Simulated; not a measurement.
# YFe2 (Fd-3m): from the first guess to the electronic structure

Task: find the zero-pressure cell of YFe2 (Fd-3m) and describe its electrons.

Program: an electronic-structure code. Level of theory: DFT PBE, scalar-relativistic, plane waves, PAW. These are calculated values, not measurements.

These runs use a low cutoff (300 eV) and a coarse mesh on purpose, to show what cheap settings give: their numbers aren't properties of the material.

**What was measured.**

From “Origin of the metamagnetic transitions in Y1-xErxFe2(H,D)4.2 compounds”, 2020, arxiv:2007.11672, for a powder of YFe2 at 300 K: lattice constant a 7.357 ± 0.001 Å.

The runs below are set against these values where they give the same quantity.

### Step 1. The structure to begin with

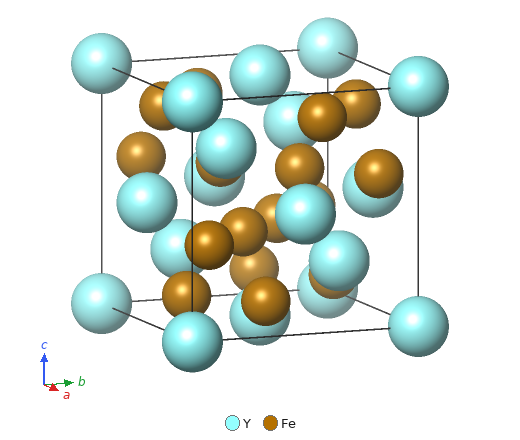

Start, viewed slightly off an axis; yttrium light teal, iron orange. Atoms on the faces are drawn again on the opposite ones. The cell drawn here is the conventional one.

As a file:

```
CELL_PARAMETERS angstrom
0.00000 3.67459 3.67459
3.67459 0.00000 3.67459
3.67459 3.67459 0.00000
ATOMIC_POSITIONS crystal
Y 0.25000 0.25000 0.25000
Y 0.00000 0.00000 0.00000
Fe 0.62500 0.62500 0.62500
Fe 0.12500 0.62500 0.62500
Fe 0.62500 0.12500 0.62500
Fe 0.62500 0.62500 0.12500
```

Starting moments: Fe 2.50 μB.

### Step 2. The first run

File input.yaml:

```yaml
crystal:
  lattice:
    - [0.0, 3.6745894854, 3.6745894854]
    - [3.6745894854, 0.0, 3.6745894854]
    - [3.6745894854, 3.6745894854, 0.0]
  atoms:
    - { symbol: "Y", position: [0.25, 0.25, 0.25] }
    - { symbol: "Y", position: [0.0, 0.0, 0.0] }
    - { symbol: Fe, position: [0.625, 0.625, 0.625], spin: 2.5 }
    - { symbol: Fe, position: [0.125, 0.625, 0.625], spin: 2.5 }
    - { symbol: Fe, position: [0.625, 0.125, 0.625], spin: 2.5 }
    - { symbol: Fe, position: [0.625, 0.625, 0.125], spin: 2.5 }
basis:
  ecutwfc: 300
  ecutrho_ratio: 4
kpoints:
  mp_grid: { grid: [4, 4, 4] }
hamiltonian:
  xc: pbe
scf:
  occupations: { method: gaussian, width: 0.05 }
output:
  forces: true
  stress: true
  eigenvalues: true
  populations: true
magnetization:
  spin_polarized: true
```

Run with:

```console
> dft run input.yaml --threads 1 --pin off --max-ram 2560MiB --backend cpu --events-out ev --progress --plain --runs-dir out
```

Standard output:

```text
Warning: basis.ecutwfc = 300 eV is below the records' recommended 420 eV, and the density's cutoff is lower with it unless basis.ecutrho_ratio is high enough to keep the records' density cutoff: compare with a run at a higher cutoff
Warning: basis.ecutrho_ratio = 4 (ecutrho = 1200 eV) is below the records' recommended 1680 eV
Warning: RAYON_NUM_THREADS=1 ignored (pool sized by the plan → 1); use --threads N
Engine: dft, x86_64-unknown-linux-gnu
Pseudopotentials: kind: paw
Pseudopotential: Y, paw, valence charge 11, recommended cutoff 420 eV (normal), Y.paw
Pseudopotential: Fe, paw, valence charge 16, recommended cutoff 420 eV (normal), Fe.paw
Functional definition: PBE
  parameter kappa = 0.804
  parameter beta = 0.06672455060314922
  exchange = pbe_x(kappa = kappa, mu = beta*pi^2/3)
  correlation = pbe_c(beta = beta)
Crystal: 6 atoms, lattice volume = 99.233 Å³
Basis set: ecut = 300 eV, 1211 PW (Γ), exchange–correlation on 60×60×60 points (8 copies of the dense FFT grid, shifted against one another)
Bands: 58, of which v1, the nominal top of the filled ones, is band 43 counted from 1 (42 counted from 0)
Symmetry: 48 space group operations
Space group: Fd-3m (ITA 227), of the structure as read, at distance tolerance 4.6e-5 Å
Magnetic group: BNS 227.128 (UNI 1630), of the structure as read, at distance tolerance 4.6e-5 Å
k-points: 8 of 64
Non-local potential: Y, projectors of the file, l = 0: 3, l = 1: 2, l = 2: 2, l = 3: 1
Non-local potential: Fe, projectors of the file, l = 0: 3, l = 1: 2, l = 2: 3, l = 3: 1
PAW form: soft (Blöchl's): semilocal exchange-correlation on the pseudo side does not see the compensation charge
PAW one-centre angular grid: Y, 590 points (default); XC on 64 Gauss nodes
PAW one-centre angular grid: Fe, 590 points (default); XC on 64 Gauss nodes
Initial density: superposition of atomic densities (chi_scale 0.1, normalization cell, long waves kept (reshape's long-wave potential 0.00 eV rms))
Starting moments: Σ|m| = 10 μB on 4 of 6 sites
Initial wavefunctions: pseudopotential atomic-orbital guess
Functional: x = pbe(κ = 0.804, μ = 0.2195149727645171), c = pbe(β = 0.06672455060314922)
SCF iter   1: F=—  HF=-25621.805764 eV  |F-HF|=—  |Δ(HF+E_count)|=         —  Δρ=1.25e-1 (↑1.25e-1 ↓3.78e-2)  dr2=1.77e1  dr2_m=2.57e0  M=5.673 μB ∫|m|=7.466 μB  β_m=0.30  ethr=3.10e-3  ⟨swp⟩=5.2  Hψ=2728  notcnv=0  defer=1
Mixer restart at iter 1: flushing history
preconditioner: auto → Kerker (q_TF=auto, 2.664 Å⁻¹)  [metal: Δε(μ)=0.008 eV  Ē_g=9.383 eV  σ=0.050 eV  W_gap=0.09  n_scr=26 (ndim 8)  ℏωp=26.4 eV  f_vac=0.000  D(μ)=8.28/eV (n_scr^D=112)]
spin=Collinear: Kerker preconditioning applied to the charge; magnetization (m = ρ↑ − ρ↓) channel mixes plain (no charge-response kernel on spin).
SCF iter   2: F=—  HF=-25615.709332 eV  |F-HF|=—  |Δ(HF+E_count)|=    6.10e0  Δρ=1.39e-2 (↑1.30e-2 ↓1.39e-2)  dr2=1.58e-1  dr2_m=1.16e-1  M=7.015 μB ∫|m|=9.102 μB  β_m=0.30  ethr=3.10e-3  ⟨swp⟩=2.2  Hψ=1854  notcnv=0  defer=83
SCF iter   3: F=—  HF=-25616.339830 eV  |F-HF|=—  |Δ(HF+E_count)|=   6.30e-1  Δρ=1.45e-2 (↑1.45e-2 ↓1.02e-2)  dr2=3.24e-1  dr2_m=7.21e-2  M=7.036 μB ∫|m|=9.272 μB  β_m=0.30  ethr=1.83e-4  ⟨swp⟩=2.2  Hψ=1388  notcnv=0  defer=83
SCF iter   4: F=—  HF=-25618.036236 eV  |F-HF|=—  |Δ(HF+E_count)|=    1.70e0  Δρ=6.57e-3 (↑6.57e-3 ↓6.45e-3)  dr2=3.93e-1  dr2_m=6.29e-3  M=6.894 μB ∫|m|=9.369 μB  β_m=0.52  ethr=1.83e-4  ⟨swp⟩=2.3  Hψ=1717  notcnv=0  defer=83
SCF iter   5: F=—  HF=-25618.194999 eV  |F-HF|=—  |Δ(HF+E_count)|=   1.59e-1  Δρ=6.87e-3 (↑6.87e-3 ↓5.06e-3)  dr2=2.64e-1  dr2_m=3.32e-3  M=6.890 μB ∫|m|=9.474 μB  β_m=0.56  ethr=1.83e-4  ⟨swp⟩=2.1  Hψ=1309  notcnv=0  defer=81
SCF iter   6: F=—  HF=-25618.243385 eV  |F-HF|=—  |Δ(HF+E_count)|=   4.84e-2  Δρ=3.75e-3 (↑1.35e-3 ↓3.75e-3)  dr2=1.30e-2  dr2_m=2.33e-3  M=6.877 μB ∫|m|=9.676 μB  β_m=0.78  ethr=1.83e-4  ⟨swp⟩=2.2  Hψ=1394  notcnv=0  defer=81
SCF iter   7: F=—  HF=-25618.249549 eV  |F-HF|=—  |Δ(HF+E_count)|=   6.16e-3  Δρ=2.58e-3 (↑6.10e-4 ↓2.58e-3)  dr2=4.30e-3  dr2_m=2.08e-3  M=6.876 μB ∫|m|=9.762 μB  β_m=0.89  ethr=1.51e-5  ⟨swp⟩=1.5  Hψ=1159  notcnv=0  defer=81
SCF iter   8: F=—  HF=-25618.251877 eV  |F-HF|=—  |Δ(HF+E_count)|=   2.33e-3  Δρ=1.52e-3 (↑7.19e-4 ↓1.52e-3)  dr2=9.30e-4  dr2_m=1.12e-3  M=6.876 μB ∫|m|=9.805 μB  β_m=0.94  ethr=5.00e-6  ⟨swp⟩=2.0  Hψ=1160  notcnv=0  defer=84
SCF iter   9: F=—  HF=-25618.251981 eV  |F-HF|=—  |Δ(HF+E_count)|=   1.05e-4  Δρ=6.17e-4 (↑5.48e-4 ↓6.17e-4)  dr2=1.72e-5  dr2_m=3.03e-4  M=6.876 μB ∫|m|=9.820 μB  β_m=0.97  ethr=1.08e-6  ⟨swp⟩=2.0  Hψ=1163  notcnv=0  defer=86
SCF iter  10: F=—  HF=-25618.251962 eV  |F-HF|=—  |Δ(HF+E_count)|=   1.92e-5  Δρ=1.55e-4 (↑1.55e-4 ↓4.02e-5)  dr2=4.09e-5  dr2_m=3.58e-6  M=6.876 μB ∫|m|=9.831 μB  β_m=0.99  ethr=2.00e-8  ⟨swp⟩=2.1  Hψ=1376  notcnv=0  defer=86
SCF iter  11: F=—  HF=-25618.251966 eV  |F-HF|=—  |Δ(HF+E_count)|=   3.38e-6  Δρ=7.25e-6 (↑5.35e-6 ↓7.25e-6)  dr2=1.15e-7  dr2_m=1.10e-8  M=6.876 μB ∫|m|=9.832 μB  β_m=0.99  ethr=2.00e-8  ⟨swp⟩=2.0  Hψ=1224  notcnv=0  defer=86
SCF iter  12: F=—  HF=-25618.251966 eV  |F-HF|=—  |Δ(HF+E_count)|=   5.79e-9  Δρ=6.30e-6 (↑6.30e-6 ↓5.29e-6)  dr2=1.66e-7  dr2_m=7.61e-10  M=6.876 μB ∫|m|=9.832 μB  β_m=0.99  ethr=1.33e-10  ⟨swp⟩=2.0  Hψ=1268  notcnv=0  defer=86
SCF iter  13: F=—  HF=-25618.251966 eV  |F-HF|=—  |Δ(HF+E_count)|=   1.71e-8  Δρ=7.20e-7 (↑2.95e-7 ↓7.20e-7)  dr2=6.24e-10  dr2_m=1.27e-10  M=6.876 μB ∫|m|=9.832 μB  β_m=1.00  ethr=1.33e-10  ⟨swp⟩=2.0  Hψ=1222  notcnv=0  defer=86
SCF iter  14: F=-25618.251966 eV  HF=-25618.251966 eV  |F-HF|=3.49e-10  |Δ(HF+E_count)|=  6.55e-11  Δρ=3.77e-7 (↑2.86e-7 ↓3.77e-7)  dr2=3.87e-10  dr2_m=5.20e-12  M=6.876 μB ∫|m|=9.832 μB  ethr=1.00e-12  ⟨swp⟩=6.1  Hψ=2813  notcnv=0
SCF 1 converged in 14 iterations: F = -25618.251966 eV  dr2 = 3.87e-10
SCF converged after 14 iterations
Magnetization: 6.8760 μB (46.4380 up, 39.5620 down)
Absolute magnetization: 9.8317 μB (∫|ρ↑−ρ↓|, with the PAW one-centre terms)
Spin contamination: 0.7491 ħ² per cell (⟨S²⟩ above its minimum at these occupations)
Per-site moments (μB) at R_I (Å): [(-0.3300082562415214, 1.256808566233371), (-0.3300082562415217, 1.256808566233371), (2.080958322290917, 1.0718099465712894), (2.080958322290917, 1.0718099465712894), (2.0809583222909156, 1.0718099465712894), (2.0809583222909147, 1.0718099465712894)]
Free energy (F): -25618.251966 eV
Harris-Foulkes:  -25618.251966 eV  (|F-HF|=3.49e-10)
Internal energy: -25618.247078 eV  (E = F + TS)
E sigma→0 (E₀):  -25618.249522 eV
Entropy (-TS):   -0.004888 eV (-0.815 meV/atom)
Fermi energy:    14.518487 eV
--- Per-component energies (eV) ---
  E_band       = -1202.106978
  E_kinetic    = 2017.314716
  E_local      = -11642.873485  (includes V_loc(G=0)·N_el)
  E_nonlocal   = 1009.973425
  E_hartree    = 4892.249697
  E_xc         = -817.481403
  E_vxc        = -1004.233024  (∫ρ·V_xc dr)
  E_paw        = -11147.240981  (= ΣΔE_a)
  E_vpaw       = -1366.797458  (= ΣTr[D̂ρ^β])
  E_aug_tail   = 0.011948  (compensation charges beyond the density's cutoff)
  E_ewald      = -9930.200994
  E_smearing   = -0.004888  (= −TS)
  E_closure    = -0.000000  (closes the sum)
  Σ components = -25618.251966   (vs F -25618.251966, Δ=0.00e0)
--- Forces (eV/Å), atoms counted from 1 ---
  atom   1  Y     -0.00000000     0.00000000     0.00000000
  atom   2  Y      0.00000000    -0.00000000    -0.00000000
  atom   3  Fe     0.00000000    -0.00000000    -0.00000000
  atom   4  Fe     0.00000000    -0.00000000    -0.00000000
  atom   5  Fe     0.00000000    -0.00000000     0.00000000
  atom   6  Fe     0.00000000    -0.00000000    -0.00000000
  max |Σ_I F_I| component: 1.62e-17 eV/Å
--- Stress (GPa, compression-positive) ---
       -3.074601       0.000000      -0.000000
        0.000000      -3.074601       0.000000
        0.000000      -0.000000      -3.074601
  P = ⅓ Tr σ = -3.0746 GPa (-30.746 kbar)
--- Band table (eV; the first three rows and the last of 16) ---
  k-point 0 ↑: bands = ["-73.2862", "-73.2543", "-73.2543", "-73.2543", "-39.4585", "-39.3438", "-39.3438", "-39.3438", "-39.3088", "-39.3088", "-39.2251", "-39.2251", "-39.2251", "-39.1945", "-39.1945", "-39.1945", "-27.0889", "-26.9080", "-7.3088", "-7.3088", "-7.3088", "-6.8727", "-6.8727", "-6.8727", "8.0054", "10.7090", "11.1860", "11.1860", "11.1860", "11.9857", "11.9857", "11.9857", "12.0424", "12.0424", "13.4053", "13.4053", "13.4053", "13.4189", "13.4189", "13.4189", "13.4885", "13.4885", "14.2426", "14.2426", "14.6327", "14.6327", "14.6327", "14.9736", "14.9736", "14.9736", "15.6277", "16.7512", "16.7512", "16.7512", "20.5235", "20.5235", "21.7957", "22.2181"]
  k-point 1 ↑: bands = ["-73.2835", "-73.2574", "-73.2539", "-73.2539", "-39.4301", "-39.3308", "-39.3290", "-39.3290", "-39.2988", "-39.2988", "-39.2348", "-39.2348", "-39.2295", "-39.2214", "-39.2020", "-39.2020", "-27.0697", "-26.9272", "-7.3350", "-7.3350", "-7.3129", "-6.8788", "-6.8443", "-6.8443", "8.6232", "10.8922", "11.3110", "11.3110", "11.3365", "11.7533", "12.0314", "12.0314", "12.1727", "12.1727", "12.9953", "13.0611", "13.0611", "13.1615", "13.1615", "13.4052", "13.4470", "13.4470", "13.6311", "13.8344", "13.8344", "14.6510", "15.0802", "15.2218", "15.2218", "15.6533", "15.6533", "16.6206", "16.6206", "17.9313", "20.1826", "20.1826", "20.9899", "22.1986"]
  k-point 2 ↑: bands = ["-73.2788", "-73.2623", "-73.2539", "-73.2539", "-39.4072", "-39.3232", "-39.3232", "-39.2935", "-39.2894", "-39.2710", "-39.2710", "-39.2666", "-39.2666", "-39.2209", "-39.2046", "-39.2046", "-27.0430", "-26.9537", "-7.3584", "-7.3584", "-7.3285", "-6.8721", "-6.8190", "-6.8190", "9.7199", "10.7136", "11.3006", "11.4636", "11.4636", "11.7262", "12.1607", "12.1607", "12.4436", "12.4483", "12.4883", "12.4883", "12.6013", "12.6013", "12.7546", "12.7546", "13.3879", "13.4320", "13.4320", "13.6348", "13.6348", "14.6537", "15.6518", "15.8358", "15.8358", "15.9350", "15.9350", "16.6483", "16.6483", "17.2175", "19.8112", "19.8112", "20.4535", "21.1564"]
  k-point 7 ↓: bands = ["-70.8726", "-70.8726", "-70.8548", "-70.8548", "-37.0205", "-37.0205", "-36.9710", "-36.9710", "-36.9363", "-36.9363", "-36.9330", "-36.9330", "-36.8961", "-36.8961", "-36.8679", "-36.8679", "-27.1845", "-27.1845", "-7.6729", "-7.6729", "-7.3331", "-7.3331", "-6.9852", "-6.9852", "10.7219", "10.7219", "11.9936", "11.9936", "12.8795", "12.8795", "13.4705", "13.4705", "13.6800", "13.6800", "13.8043", "13.8043", "14.2632", "14.2632", "14.3753", "14.3753", "14.6046", "14.6046", "15.2506", "15.2506", "15.8935", "15.8935", "16.2895", "16.2895", "17.0307", "17.0307", "17.1690", "17.1690", "18.3290", "18.3290", "19.3047", "19.3047", "19.3869", "19.3869"]
--- Löwdin populations: 6 sites ---
  site symbol       q [e]    m [muB]
     0      Y     11.1103    -0.6902
     1      Y     11.1103    -0.6902
     2     Fe     15.7465     2.1269
     3     Fe     15.7465     2.1269
     4     Fe     15.7465     2.1269
     5     Fe     15.7465     2.1269
  spilling = 0.009223 (of n_electrons = 86.000000)
```

It took 3.3 s on 1 thread of Intel Xeon 6975P-C (Granite Rapids), shared host; peak memory 0.42 GiB.

Read off: volume 16.539 Å³/atom, pressure -3.07 GPa, a metal on this mesh, moments in the atoms' spheres Y -0.33; Fe 2.08 μB.

[end of part 1 of 4]
